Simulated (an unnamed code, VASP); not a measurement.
**InAs: VASP beside the unnamed code**

Aim: how closely do two programs agree when they are given the same cell, functional and k mesh? The cell is taken from a series of VASP runs on this material, whose earlier steps may have relaxed, scaled or displaced it; both programs get it as it stands. Valence electrons are named where the data sets of a main pair hold unlike numbers.

Method: plane waves, with VASP 6.6.1 beside it; band structure at HSE06, in the unnamed code.

## (1) Set-up

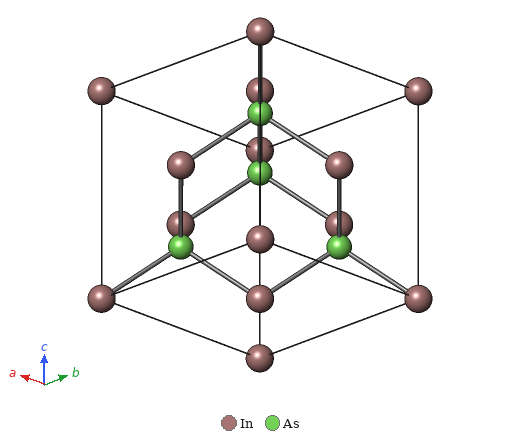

Start, viewed from a free direction; indium brown, arsenic green. This picture shows the conventional cell, with its axes. Bonds to atoms that aren't drawn are left out. Some periodic images of atoms are drawn too.

## (2) the unnamed code: band structure, HSE06

The unnamed code runs on its default PAW (the set named soft_2) files.

Levels along a path test the potential and the projectors away from the mesh points.

Input file input.yaml:

```yaml
crystal:
  lattice:
    - [0.0, 3.0748316148, 3.0748316148]
    - [3.0748316148, 0.0, 3.0748316148]
    - [3.0748316148, 3.0748316148, 0.0]
  atoms:
    - { symbol: In, position: [0.0, 0.0, 0.0] }
    - { symbol: As, position: [0.25, 0.25, 0.25] }
hamiltonian:
  xc: { exchange: pbe, correlation: pbe, exx: { coeff: 0.25, omega: 0.2 } }
  pseudopotentials: { kind: paw }
kpoints:
  mp_grid: { grid: [4, 4, 4] }
  band_path:
    path:
      - [0.0, 0.0, 0.0]
      - [0.5, 0.0, 0.5]
      - [0.5, 0.2, 0.7]
      - [0.4, 0.35, 0.75]
      - [0.15, 0.15, 0.3]
      - [0.2, 0.2, 0.2]
      - [0.55, 0.4, 0.55]
      - [0.6, 0.25, 0.65]
      - [0.5, 0.25, 0.75]
      - [0.5, 0.5, 0.5]
      - [0.375, 0.375, 0.75]
      - [0.5, 0.0, 0.5]
    npoints: 1
scf:
  occupations: { method: gaussian, width: 0.05 }
  n_extra_bands: 7
output:
  forces: true
  stress: true
  eigenvalues: true
```

Launch:

```console
dft run input.yaml --threads 4 --pin off --max-ram 9216MiB --backend cpu --events-out ev --progress --plain --runs-dir out
```

Numbers of over 12 decimals in the logs are rounded to 6 here.

What it wrote:

```text
Warning: output.stress: scf.convergence.dr2_threshold = 1e-7 eV (the SCF's general default) is looser than the 2e-10 eV advised for a printed stress (1e-10 eV for each atom of the cell: 2). What an SCF threshold leaves in a stress goes as its square root, and in the free energy as the threshold itself, and one threshold admits the most on a small cell: [figures from the program's tests cut] Set scf.convergence.dr2_threshold to 2e-10 eV or tighter. The threshold is an SCF's pass mark: one that does not reach it within its budget of iterations ends unconverged, or closes short of it on a stop that the run arms, and scf.convergence.dr2_threshold's page says what that costs each kind of run
Warning: output.stress: scf.exx.energy_threshold = 1e-6 eV is looser than the 2e-8 eV advised for a stress under a hybrid functional (1e-8 eV for each atom of the cell: 2). Every SCF of the exchange loop can meet its threshold on dr2 while the loop round them stops early: no threshold on dr2 bounds what that leaves in the stress. Set scf.exx.energy_threshold to 2e-8 eV or tighter. The threshold is the loop's pass mark: a loop that does not reach it within its budget of cycles ends unconverged, and scf.exx.energy_threshold's page has the law
scf.n_extra_bands = 7 over 14 filled bands (N_el = 28.0): the run solves 21 bands
Engine: dft, aarch64-unknown-linux-gnu
Pseudopotentials: kind: paw
Pseudopotential: In, paw, valence charge 13, recommended cutoff 420 eV (normal), In.paw
Pseudopotential: As, paw, valence charge 15, recommended cutoff 420 eV (normal), As.paw
Functional definition: unnamed
  parameter a_1 = 0.25
  parameter omega_1 = 0.2/angstrom
  exchange = pbe_x + (-a_1)*pbe_x_sr(omega_1) + a_1*exact_x_sr(omega_1)
  correlation = pbe_c
Crystal: 2 atoms, lattice volume = 58.143 Å³
Basis set: ecut = 420 eV, 1139 PW (Γ), exchange–correlation on 60×60×60 points (8 copies of the dense FFT grid, shifted against one another)
Bands: 21, of which v1, the nominal top of the filled ones, is band 14 counted from 1 (13 counted from 0)
Symmetry: 24 space group operations
Space group: F-43m (ITA 216), of the structure as read, at distance tolerance 3.9e-5 Å
k-points: 8 of 64 (time reversal used)
Non-local potential: In, projectors of the file, l = 0: 2, l = 1: 2, l = 2: 2, l = 3: 2
Non-local potential: As, projectors of the file, l = 0: 2, l = 1: 2, l = 2: 3, l = 3: 1
PAW form: soft (Blöchl's): semilocal exchange-correlation on the pseudo side does not see the compensation charge
PAW frozen core: In, regenerated for the run's functional, and the local potential with it (the file was generated under x = pbe(κ = 0.804, μ = 0.219515), c = pbe(β = 0.066725))
PAW frozen core: As, regenerated for the run's functional, and the local potential with it (the file was generated under x = pbe(κ = 0.804, μ = 0.219515), c = pbe(β = 0.066725))
PAW one-centre angular grid: In, 590 points (default); XC on 64 Gauss nodes
PAW one-centre angular grid: As, 590 points (default); XC on 64 Gauss nodes
Initial density: superposition of atomic densities (neutral atoms: chi_scale 0, normalization atom), corrected by the library's trained network
Initial wavefunctions: pseudopotential atomic-orbital guess
Functional: x = pbe(κ = 0.804, μ = 0.219515), c = pbe(β = 0.066725), warm-up for x = pbe(κ = 0.804, μ = 0.219515) + 0.25 (exact − pbe) at short range (hse, ω = 0.2 Å⁻¹), c = pbe(β = 0.066725)
SCF iter   1: F=—  HF=-10454.340123 eV  |F-HF|=—  |Δ(HF+E_count)|=         —  Δρ=1.47e-3  dr2=2.41e-3  ethr=1.77e-3  ⟨swp⟩=12.8  Hψ=793  notcnv=0
preconditioner: auto → none  [insulator: Δε(μ)=0.816 eV  Ē_g=16.821 eV  σ=0.050 eV  W_gap=0.67  n_scr=14 (ndim 8)  ℏωp=20.7 eV  f_vac=0.120  D(μ)=0.96/eV (n_scr^D=0)]
iter 2 solved again at ethr=6.37e-7 eV; its pass at ethr=8.59e-6 eV (dr2=1.78e-4 eV) is discarded
SCF iter   2: F=—  HF=-10454.339720 eV  |F-HF|=—  |Δ(HF+E_count)|=   4.04e-4  Δρ=4.06e-4  dr2=1.78e-4  ethr=6.37e-7  ⟨swp⟩=2.5  Hψ=780  notcnv=0  defer=2
SCF iter   3: F=—  HF=-10454.339684 eV  |F-HF|=—  |Δ(HF+E_count)|=   3.55e-5  Δρ=1.56e-4  dr2=1.42e-5  ethr=6.36e-7  ⟨swp⟩=3.1  Hψ=350  notcnv=0  defer=1
SCF iter   4: F=—  HF=-10454.339718 eV  |F-HF|=—  |Δ(HF+E_count)|=   3.33e-5  Δρ=2.96e-5  dr2=3.80e-7  ethr=5.07e-8  ⟨swp⟩=3.5  Hψ=361  notcnv=0  defer=1
SCF iter   5: F=—  HF=-10454.339718 eV  |F-HF|=—  |Δ(HF+E_count)|=   7.71e-7  Δρ=1.10e-5  dr2=3.56e-8  ethr=1.36e-9  ⟨swp⟩=4.0  Hψ=390  notcnv=0
SCF iter   6: F=—  HF=-10454.339718 eV  |F-HF|=—  |Δ(HF+E_count)|=   1.54e-7  Δρ=1.52e-6  dr2=9.72e-10  ethr=1.27e-10  ⟨swp⟩=4.0  Hψ=379  notcnv=0
SCF iter   7: F=-10454.339718 eV  HF=-10454.339718 eV  |F-HF|=8.37e-11  |Δ(HF+E_count)|=  1.22e-10  Δρ=2.47e-7  dr2=3.60e-11  ethr=3.47e-12  ⟨swp⟩=4.0  Hψ=444  notcnv=0
SCF 1 converged in 7 iterations: F = -10454.339718 eV  dr2 = 3.60e-11
  greatest PAW one-centre occupation: 0.999 electrons in one spin orbital (limit 2), on the As atom at site 1 (counted from 0), in its partial waves of l = 2
Initial density: handed on by an earlier stage of this run
Initial wavefunctions: those handed on with the density
Functional: x = pbe(κ = 0.804, μ = 0.219515) + 0.25 (exact − pbe) at short range (hse, ω = 0.2 Å⁻¹), c = pbe(β = 0.066725)
Exchange kernel: α = 0.2500, screened, ω = 0.2000 Å⁻¹, Wigner–Seitz truncation, v(0) = 1115.3836 eV·Å³, q-mesh 4×4×4, nearest image of the exchange supercell L = 17.39 Å, pair-density grid 18×18×18, without the augmentation charges, whose exchange is taken in its separable form by FFT convolution over the k-point mesh (sized by the pseudopotential files, 24×24×24 at the most), smooth part of the exact exchange by density-matrix convolution
Frozen-core exchange: fock
iter 1 solved again at ethr=4.29e-5 eV; its pass at ethr=1.00e-1 eV (dr2=1.20e-2 eV) is discarded
SCF iter   1: F=—  HF=-10459.543540 eV  |F-HF|=—  |Δ(HF+E_count)|=         —  Δρ=6.54e-3  dr2=1.51e-2  ethr=4.29e-5  ⟨swp⟩=5.2  Hψ=966  notcnv=0
preconditioner: auto → none  [insulator: Δε(μ)=0.129 eV  Ē_g=18.886 eV  σ=0.050 eV  W_gap=0.92  n_scr=14 (ndim 8)  ℏωp=20.7 eV  f_vac=0.118  D(μ)=0.22/eV (n_scr^D=0)]
SCF iter   2: F=—  HF=-10459.545577 eV  |F-HF|=—  |Δ(HF+E_count)|=   2.04e-3  Δρ=3.03e-3  dr2=2.66e-3  ethr=4.29e-5  ⟨swp⟩=3.2  Hψ=411  notcnv=0
SCF iter   3: F=—  HF=-10459.545836 eV  |F-HF|=—  |Δ(HF+E_count)|=   2.59e-4  Δρ=1.05e-3  dr2=3.90e-4  ethr=8.15e-6  ⟨swp⟩=3.0  Hψ=292  notcnv=0  defer=2
SCF iter   4: F=—  HF=-10459.545924 eV  |F-HF|=—  |Δ(HF+E_count)|=   8.75e-5  Δρ=2.57e-4  dr2=3.03e-5  ethr=1.16e-6  ⟨swp⟩=3.2  Hψ=344  notcnv=0  defer=2
SCF iter   5: F=-10459.545916 eV  HF=-10459.545916 eV  |F-HF|=2.34e-8  |Δ(HF+E_count)|=   8.29e-6  Δρ=3.59e-5  dr2=3.76e-7  ethr=1.05e-7  ⟨swp⟩=3.6  Hψ=359  notcnv=0  defer=2
SCF 2 stopped early in 5 iterations: F = -10459.545916 eV  dr2 = 3.76e-7
hybrid outer 1: dexx = +1.265e-2 eV, tail = 6.60e-5 eV
Exchange kernel: α = 0.2500, screened, ω = 0.2000 Å⁻¹, Wigner–Seitz truncation, v(0) = 1115.3836 eV·Å³, q-mesh 4×4×4, nearest image of the exchange supercell L = 17.39 Å, pair-density grid 18×18×18, without the augmentation charges, whose exchange is taken in its separable form by FFT convolution over the k-point mesh (sized by the pseudopotential files, 24×24×24 at the most), smooth part of the exact exchange by density-matrix convolution
Frozen-core exchange: fock
SCF iter   1: F=—  HF=-10459.546132 eV  |F-HF|=—  |Δ(HF+E_count)|=         —  Δρ=6.42e-5  dr2=1.27e-6  ethr=1.18e-6  ⟨swp⟩=6.0  Hψ=437  notcnv=0
preconditioner: auto → none  [insulator: Δε(μ)=0.299 eV  Ē_g=18.875 eV  σ=0.050 eV  W_gap=1.00  n_scr=14 (ndim 8)  ℏωp=20.7 eV  f_vac=0.117  D(μ)=0.00/eV (n_scr^D=0)]
SCF iter   2: F=—  HF=-10459.546132 eV  |F-HF|=—  |Δ(HF+E_count)|=   3.86e-7  Δρ=3.30e-5  dr2=3.78e-7  ethr=4.22e-9  ⟨swp⟩=4.2  Hψ=458  notcnv=0  defer=2
SCF iter   3: F=—  HF=-10459.546132 eV  |F-HF|=—  |Δ(HF+E_count)|=   5.05e-8  Δρ=6.42e-6  dr2=3.99e-8  ethr=1.34e-9  ⟨swp⟩=3.2  Hψ=312  notcnv=0  defer=4
SCF iter   4: F=-10459.546132 eV  HF=-10459.546132 eV  |F-HF|=1.23e-9  |Δ(HF+E_count)|=   1.03e-8  Δρ=2.37e-6  dr2=2.69e-9  ethr=1.24e-10  ⟨swp⟩=4.0  Hψ=390  notcnv=0  defer=9
SCF 3 converged in 4 iterations: F = -10459.546132 eV  dr2 = 2.69e-9
  Residual-converged pass: ⟨swp⟩=3.0  Hψ=389  notcnv=0  max |occ|·‖R‖ = 1.8e-6 eV (tolerance 2.4e-6 eV)  dr2=2.50e-9  dr2_onsite=9.37e-10  max |Δocc| = 3.3e-12
hybrid outer 2: dexx = +5.970e-7 eV, tail = 2.28e-8 eV, Δε = 2.14e-3 eV (about 7.68e-5 eV left of the loop's levels)
NSCF: frozen V_eff on 12 k-points
hybrid SCF converged: 2 outer / 9 inner (+7 warm-up), last move |dexx| = 5.97e-7 eV, tail = 2.28e-8 eV
Stability not checked: this state was not tested for a lower state beside it, because the functional holds exact exchange (a hybrid, or Hartree-Fock), whose exchange loop this test does not read (fock_operator; see scf.lower_state_search)
Free energy (F): -10459.546132 eV
Frozen-core exchange: fock
Harris-Foulkes:  -10459.546132 eV  (|F-HF|=1.23e-9)
Internal energy: -10459.546132 eV  (E = F + TS)
E sigma→0 (E₀):  -10459.546132 eV
Entropy (-TS):   -0.000000 eV (-0.000 meV/atom)
Fermi energy:    6.967689 eV
--- Per-component energies (eV) ---
  E_band       = -393.371334
  E_kinetic    = 345.337108
  E_local      = -3345.507504  (includes V_loc(G=0)·N_el)
  E_nonlocal   = -303.421374
  E_hartree    = 1615.482819
  E_xc         = -233.830178
  E_vxc        = -141.875266  (∫ρ·V_xc dr)
  E_exx        = -93.923192  (= α·E_x^exact, valence–valence)
  E_paw        = -5962.358083  (= ΣΔE_a)
  E_vpaw       = 8.978294  (= ΣTr[D̂ρ^β])
  E_aug_tail   = 0.000036  (compensation charges beyond the density's cutoff)
  E_ewald      = -2481.078511
  E_core_change = -0.247254  (= ΣΔE_core)
  E_smearing   = -0.000000  (= −TS)
  E_closure    = 0.000001  (closes the sum)
  Σ components = -10459.546132   (vs F -10459.546132, Δ=0.00e0)
--- Forces (eV/Å), atoms counted from 1 ---
  atom   1  In     0.00000000    -0.00000000    -0.00000000
  atom   2  As    -0.00000000     0.00000000     0.00000000
  max |Σ_I F_I| component: 2.87e-16 eV/Å
--- Stress (GPa, compression-positive) ---
       -1.032009       0.000000      -0.000000
        0.000000      -1.032009       0.000000
       -0.000000       0.000000      -1.032009
  P = ⅓ Tr σ = -1.0320 GPa (-10.320 kbar)
--- Band table (eV; the first three rows and the last of 8) ---
  k-point 0: bands = [... 10 lower, -5.8564, 6.8136, 6.8136, 6.8136, 7.1130, 11.4594, 11.4594, 11.4594, ... 3 higher]
  k-point 1: bands = [... 10 lower, -5.2553, 3.0055, 6.2450, 6.2450, 8.6492, 12.1869, 12.1869, 12.6843, ... 3 higher]
  k-point 2: bands = [... 10 lower, -4.3980, 0.8176, 5.8144, 5.8144, 8.3671, 12.2435, 12.2435, 14.4698, ... 3 higher]
  k-point 7: bands = [... 10 lower, -3.8040, 0.8614, 3.8267, 3.9462, 11.7458, 11.7942, 12.5639, 13.6404, ... 3 higher]
```

Wall time 44 s (4 threads of Arm Neoverse N1, shared host); peak memory 0.82 GiB; 2.6 min of CPU time.

In the SCF lines HF is the Harris–Foulkes energy and dr2 the Hartree energy of the density residual, in eV; the loop may stop once dr2 is under the threshold and the program's other checks hold. Hψ counts applications of the Hamiltonian.

## (3) VASP: band structure, HSE06

The same cell, functional, mesh and smearing now go to VASP, with its own data sets.

Lines of VASP's logs that name or quote its potential files are left out.

The run reads the wave functions of an earlier VASP run, which isn't shown here.

Input file INCAR:

```
SYSTEM = InAs
PREC = Accurate
ENCUT = 400
EDIFF = 1E-06
NELM = 100
ISMEAR = 0
SIGMA = 0.05
LREAL = .FALSE.
ALGO = Normal
LHFCALC = .TRUE.
AEXX = 0.25
GGA = PE
HFSCREEN = 0.2
LASPH = .TRUE.
NBANDS = 15
PRECFOCK = Fast
LORBIT = 11
LWAVE = .FALSE.
LCHARG = .FALSE.
KPAR = 2
```

Input file POSCAR:

```
InAs
1.0
    0.0000000000      3.0748316148      3.0748316148
    3.0748316148      0.0000000000      3.0748316148
    3.0748316148      3.0748316148      0.0000000000
In As
1 1
Direct
    0.0000000000      0.0000000000      0.0000000000
    0.2500000000      0.2500000000      0.2500000000
```

Input file KPOINTS:

```
Automatic mesh
0
Gamma
4 4 4
0 0 0
```

Input file KPOINTS_OPT:

```
Line mode
6
Line-mode
Reciprocal
  0.00000000   0.00000000   0.00000000 GAMMA
  0.50000000   0.00000000   0.50000000 X

  0.50000000   0.00000000   0.50000000 X
  0.50000000   0.25000000   0.75000000 W

  0.50000000   0.25000000   0.75000000 W
  0.37500000   0.37500000   0.75000000 K

  0.37500000   0.37500000   0.75000000 K
  0.00000000   0.00000000   0.00000000 GAMMA

  0.00000000   0.00000000   0.00000000 GAMMA
  0.50000000   0.50000000   0.50000000 L

  0.50000000   0.50000000   0.50000000 L
  0.62500000   0.25000000   0.62500000 U

  0.62500000   0.25000000   0.62500000 U
  0.50000000   0.25000000   0.75000000 W

  0.50000000   0.25000000   0.75000000 W
  0.50000000   0.50000000   0.50000000 L

  0.50000000   0.50000000   0.50000000 L
  0.37500000   0.37500000   0.75000000 K

  0.62500000   0.25000000   0.62500000 U
  0.50000000   0.00000000   0.50000000 X
```

PAW data sets: In_d and As (PBE family, release 64).

Launch:

```console
mpirun -np 2 vasp_std
```

What it wrote:

```text
[banner, memory and clock lines left out]
running    2 mpi-ranks, on    1 nodes
 distrk:  each k-point on    1 cores,    2 groups
 distr:  one band on    1 cores,    1 groups

 POSCAR found type information on POSCAR InAs
 POSCAR found :  2 types and       2 ions
 LDA part: xc-table for (Slater+PW92), standard interpolation
 found WAVECAR, reading the header
 POSCAR, INCAR and KPOINTS ok, starting setup
 FFT: planning ... GRIDC
 FFT: planning ... GRID_SOFT
 FFT: planning ... GRID
 reading WAVECAR
 the WAVECAR file was read successfully
 initial charge from wavefunction
 entering main loop
       N       E                     dE             d eps       ncg     rms          rms(c)
DAV:   1    -0.912648054359E+01   -0.91265E+01   -0.67164E-01   296   0.115E+01    0.335E+00
DAV:   2    -0.913861547522E+01   -0.12135E-01   -0.54929E-02   315   0.194E+00    0.386E+00
DAV:   3    -0.913624886020E+01    0.23666E-02   -0.32941E-03   340   0.759E-01    0.265E+00
DAV:   4    -0.913556214298E+01    0.68672E-03   -0.79957E-04   327   0.326E-01    0.168E+00
DAV:   5    -0.913542403013E+01    0.13811E-03   -0.21277E-04   290   0.153E-01    0.104E+00
DAV:   6    -0.913538570100E+01    0.38329E-04   -0.31400E-05   276   0.700E-02    0.634E-01
DAV:   7    -0.913537342496E+01    0.12276E-04   -0.76730E-06   261   0.331E-02    0.380E-01
DAV:   8    -0.913537068952E+01    0.27354E-05   -0.33177E-06   261   0.168E-02    0.228E-01
DAV:   9    -0.913537094652E+01   -0.25700E-06   -0.12549E-06   245   0.881E-03
   1 F= -.91353709E+01 E0= -.91353708E+01  d E =-.237465E-06
 Start KPOINTS_OPT (optional k-point list driver)
k-point batch [1-8\60]
       N       E                     dE             ncg
DAV:   1     0.162556238996E+02   -0.27314E+04      240
DAV:   2    -0.988221752335E+03   -0.10045E+04      240
DAV:   3    -0.106008716796E+04   -0.71865E+02      317
DAV:   4    -0.106227287188E+04   -0.21857E+01      297
DAV:   5    -0.106234180516E+04   -0.68933E-01      377
DAV:   6    -0.106234469628E+04   -0.28911E-02      370
DAV:   7    -0.106234474392E+04   -0.47645E-04      377
DAV:   8    -0.106234474490E+04   -0.97352E-06      298
[...]
k-point batch [57-60\60]
       N       E                     dE             ncg
DAV:   1     0.195076638323E+04   -0.24858E+04      120
DAV:   2     0.145526914808E+04   -0.49550E+03      120
DAV:   3     0.142064318055E+04   -0.34626E+02      162
DAV:   4     0.141968140430E+04   -0.96178E+00      148
DAV:   5     0.141964401645E+04   -0.37388E-01      193
DAV:   6     0.141964270636E+04   -0.13101E-02      184
DAV:   7     0.141964268046E+04   -0.25902E-04      200
DAV:   8     0.141964268000E+04   -0.46574E-06      153
```

[end of part 1 of 2]

[Lines on the potential files, build, host, timing and source positions are cut from VASP's logs without a mark.]

[Logs are printed without paths, hosts, clocks, repeated set-up lines and the standing remarks that a program may print on its own settings, such as how far it seeks lower states.]

[Hosts, paths, dates, database ids (printed as entryN), source tags and the programs' standing remarks are cut or masked in the printed files.]
